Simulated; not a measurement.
# H2BrO (doublet): from Hartree-Fock to the top rungs at distance Br1–H2 along a hydrogen transfer = 1.684 Å, cc-pVDZ, part 2 of 2

Gaussian basis; cc-pVDZ, core rule «outside noble gas», up to 15 orbitals frozen. The steps go on from the part before.

## (11) CASSCF and MRCISD+Q, 15 electrons in 10 orbitals

File in.yaml:

```yaml
crystal:
  periodic: [false, false, false]
  atoms:
    - {symbol: Br, position_ang: [-1.873465, 0.234988, 0.000000]}
    - {symbol: H, position_ang: [-0.189465, 0.234988, 0.000000]}
    - {symbol: O, position_ang: [0.905535, 0.234988, 0.000000]}
    - {symbol: H, position_ang: [1.157394, -0.704963, 0.000000]}
basis:
  gaussian: {orbitals: cc-pVDZ}
magnetization: {spin_polarized: false, initial_magnetization: 1}
correlation: {method: fic_mrcisd_q, electrons: outside_noble_gas, active_space: {window: {electrons: 15, orbitals: 10}, shells: [{species: Br, l: s, shell: 4}, {species: Br, l: p, shell: 4}, {species: H, l: s, shell: 1}, {species: O, l: s, shell: 2}, {species: O, l: p, shell: 2}]}}
```

Launch:

```sh
$ dft run in.yaml --threads 1 --pin off --events-out ev --progress --plain --max-ram 2393MiB
```

Standard output, cut to the lines that bear on the results:

```text
Functional definition: HF
  name "HF"
  cite "Fock, Z. Phys. 61, 126 (1930) doi:10.1007/BF01340294"
  parent pbe
[...]
919 factors; integrals over basis functions are off by at most 2.1e-7 eV
[...]
mean field -72064.91055883 eV, -2648.3366156860 hartree, gradient 4.7e-6 eV, S^2 0.750000; 12 other end points of the search recorded, 0 dependent functions left out
reference -72064.91055883 eV, -2648.3366156860 hartree; 23, 22 occupied and 28, 29 virtual orbitals, 919 factors
state -72066.72282042 eV, -2648.4032150714 hartree
contracted CI cycle   1: correlation 0.00000000 eV, 0.0000000000 hartree, residual 2.70e1 eV
contracted CI cycle   2: correlation -6.82382789 eV, -0.2507710495 hartree, residual 4.80e0 eV
contracted CI cycle   3: correlation -7.05551160 eV, -0.2592852689 hartree, residual 1.03e0 eV
contracted CI cycle   4: correlation -7.06703528 eV, -0.2597087563 hartree, residual 2.69e-1 eV
contracted CI cycle   5: correlation -7.06781350 eV, -0.2597373552 hartree, residual 5.88e-2 eV
contracted CI cycle   6: correlation -7.06784721 eV, -0.2597385943 hartree, residual 1.20e-2 eV
contracted CI cycle   7: correlation -7.06784869 eV, -0.2597386486 hartree, residual 2.63e-3 eV
contracted CI cycle   8: correlation -7.06784876 eV, -0.2597386512 hartree, residual 5.72e-4 eV
state -72066.72282042 eV, -2648.4032150714 hartree; corrected -72074.37093168 eV, -2648.6842779760 hartree
Total energy: -72074.37093168 eV, -2648.6842779760 hartree
Checks for a lower state left out: starts, orbital_swaps
```

It took 12 s on 1 thread of AMD EPYC 7R43, shared host; peak memory 0.57 GiB.

From the report: 2,752 determinants; active occupations 2.00, 2.00, 2.00, 2.00, 2.00, 1.98, 1.96, 1.00, 0.04, 0.03.

## (12) CASSCF and NEVPT2, 15 electrons in 10 orbitals

File in.yaml:

```yaml
crystal:
  periodic: [false, false, false]
  atoms:
    - {symbol: Br, position_ang: [-1.873465, 0.234988, 0.000000]}
    - {symbol: H, position_ang: [-0.189465, 0.234988, 0.000000]}
    - {symbol: O, position_ang: [0.905535, 0.234988, 0.000000]}
    - {symbol: H, position_ang: [1.157394, -0.704963, 0.000000]}
basis:
  gaussian: {orbitals: cc-pVDZ}
magnetization: {spin_polarized: false, initial_magnetization: 1}
correlation: {method: sc_nevpt2, electrons: outside_noble_gas, active_space: {window: {electrons: 15, orbitals: 10}, shells: [{species: Br, l: s, shell: 4}, {species: Br, l: p, shell: 4}, {species: H, l: s, shell: 1}, {species: O, l: s, shell: 2}, {species: O, l: p, shell: 2}]}}
```

Same command.

Standard output, cut to the lines that bear on the results:

```text
Functional definition: HF
  name "HF"
  cite "Fock, Z. Phys. 61, 126 (1930) doi:10.1007/BF01340294"
  parent pbe
[...]
919 factors; integrals over basis functions are off by at most 2.1e-7 eV
[...]
mean field -72064.91055883 eV, -2648.3366156860 hartree, gradient 4.7e-6 eV, S^2 0.750000; 12 other end points of the search recorded, 0 dependent functions left out
reference -72064.91055883 eV, -2648.3366156860 hartree; 23, 22 occupied and 28, 29 virtual orbitals, 919 factors
state -72066.72282042 eV, -2648.4032150714 hartree
state -72066.72282042 eV, -2648.4032150714 hartree; corrected -72073.04387671 eV, -2648.6355096053 hartree
Total energy: -72073.04387671 eV, -2648.6355096053 hartree
Checks for a lower state left out: starts, orbital_swaps
```

Run time: 8.5 s. Hardware: 1 thread of AMD EPYC 7R43, shared host.

From the report: 2,752 determinants; active occupations 2.00, 2.00, 2.00, 2.00, 2.00, 1.98, 1.96, 1.00, 0.04, 0.03.

## (13) How many determinants matter

Natural occupations of the CASSCF valence state about the gap (report; correlated orbitals 4 to 10): 1.999, 1.997, 1.975, 1.964, 1.004, 0.036, 0.025. The count of effectively unpaired electrons, Σ n²(2 − n)², is 1.01; a single determinant of this spin has 1.

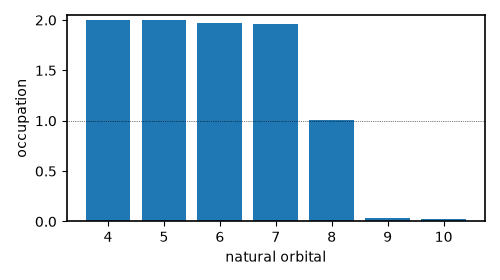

Natural occupations of the CASSCF valence state.

## (14) All levels against the top one

The yardstick is UCCSDT(Q), where the cluster series has nearly closed. Rows without a time come out of other runs: HF, MP2 and CCSD of CCSD(T), CCSDT of CCSDT(Q), CASSCF and MRCISD of the multireference runs. The times of RCCSD(T), UCCSD(T) include forces.

Differences are taken before rounding.

| method | energy from the lowest RHF (kJ/mol) | from UCCSDT(Q) (kJ/mol) | time |
| --- | --- | --- | --- |
| RHF | 0.0 | +918.3 |  |
| UHF | -25.3 | +893.0 |  |
| RMP2 | -843.1 | +75.2 |  |
| UMP2 | -835.1 | +83.2 |  |
| CISD | -822.8 | +95.5 | 9 s |
| RCCSD | -898.1 | +20.2 |  |
| UCCSD | -899.0 | +19.4 |  |
| RCCSD(T) | -914.7 | +3.6 | 17 s |
| UCCSD(T) | -914.9 | +3.5 | 20 s |
| BCCD(T) | -914.8 | +3.5 | 14 s |
| RCCSDT | -916.0 | +2.4 |  |
| UCCSDT | -916.2 | +2.2 |  |
| RCCSDT(Q) | -918.2 | +0.1 | 67 s |
| UCCSDT(Q) | -918.3 | 0 | 61 s |
| CASSCF pair | -78.6 | +839.8 |  |
| NEVPT2 pair | -842.6 | +75.8 | 8 s |
| MRCISD pair | -838.1 | +80.3 |  |
| MRCISD+Q pair | -907.5 | +10.8 | 9.5 s |
| CASSCF valence | -174.9 | +743.5 |  |
| NEVPT2 valence | -784.8 | +133.6 | 8.5 s |
| MRCISD valence | -856.8 | +61.5 |  |
| MRCISD+Q valence | -912.8 | +5.5 | 12 s |

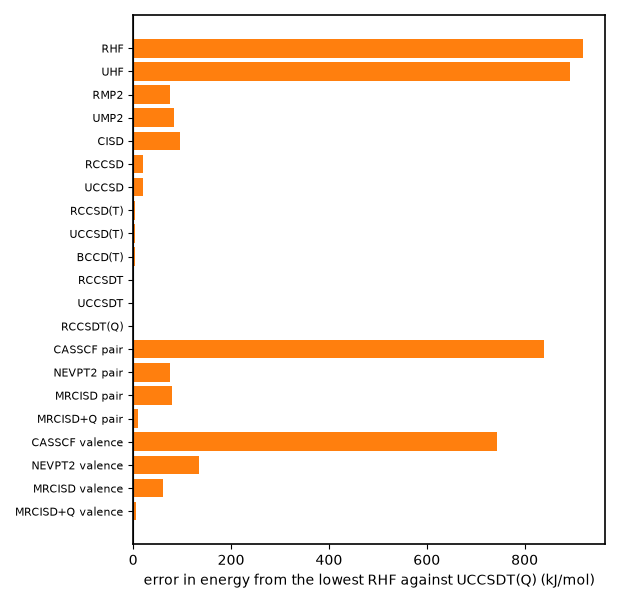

How far each level lands from UCCSDT(Q).

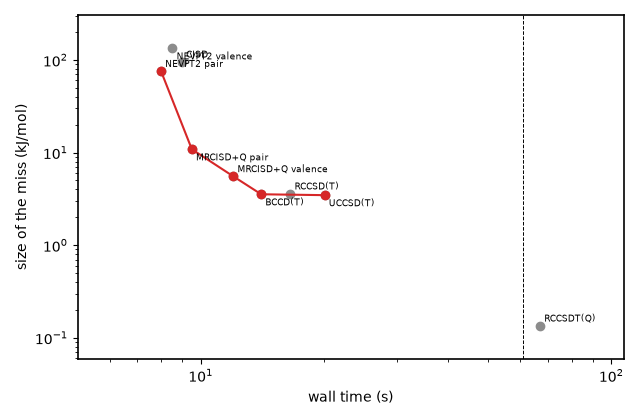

Miss against cost. Red marks the levels that no quicker level drawn beats (of those quicker than the yardstick), and the dashed line is the time of UCCSDT(Q). Times are from a shared host.

## (15) Summary of results

What follows sums up all 2 parts.

| quantity | value |
| --- | --- |
| UCCSDT(Q) below the RHF energy | -9.5178 eV |
| RMP2 from UCCSDT(Q) | +75.2 kJ/mol |
| UMP2 from UCCSDT(Q) | +83.2 kJ/mol |
| RCCSD from UCCSDT(Q) | +20.2 kJ/mol |
| RCCSD(T) from UCCSDT(Q) | +3.6 kJ/mol |
| UCCSD(T) from UCCSDT(Q) | +3.5 kJ/mol |
| RCCSDT(Q) from UCCSDT(Q) | +0.1 kJ/mol |
| NEVPT2 pair from UCCSDT(Q) | +75.8 kJ/mol |
| MRCISD+Q pair from UCCSDT(Q) | +10.8 kJ/mol |
| NEVPT2 valence from UCCSDT(Q) | +133.6 kJ/mol |
| levels within 1 kcal/mol (43 meV) | RCCSD(T), UCCSD(T), BCCD(T), RCCSDT, UCCSDT, RCCSDT(Q) |
| T1 diagnostic | 0.024 |
| effectively unpaired electrons | 1.01 |

What this shows: RCCSD(T) misses by +3.6 kJ/mol, 0.4 % of the correlation energy. One determinant dominates. Of the multireference levels listed MRCISD+Q valence comes nearest in total energy (+5.5 kJ/mol), which doesn't show that its space is the better one. These misses are within one basis, not against nature; the frozen cores of restricted and unrestricted runs differ, which can shift their rows.

UCCSD(T) reaches 3.5 kJ/mol from the reference in 20 s, where UCCSDT(Q) took 61 s; the quickest level in the cost chart, NEVPT2 pair, takes 8 s and misses by 75.8 kJ/mol.
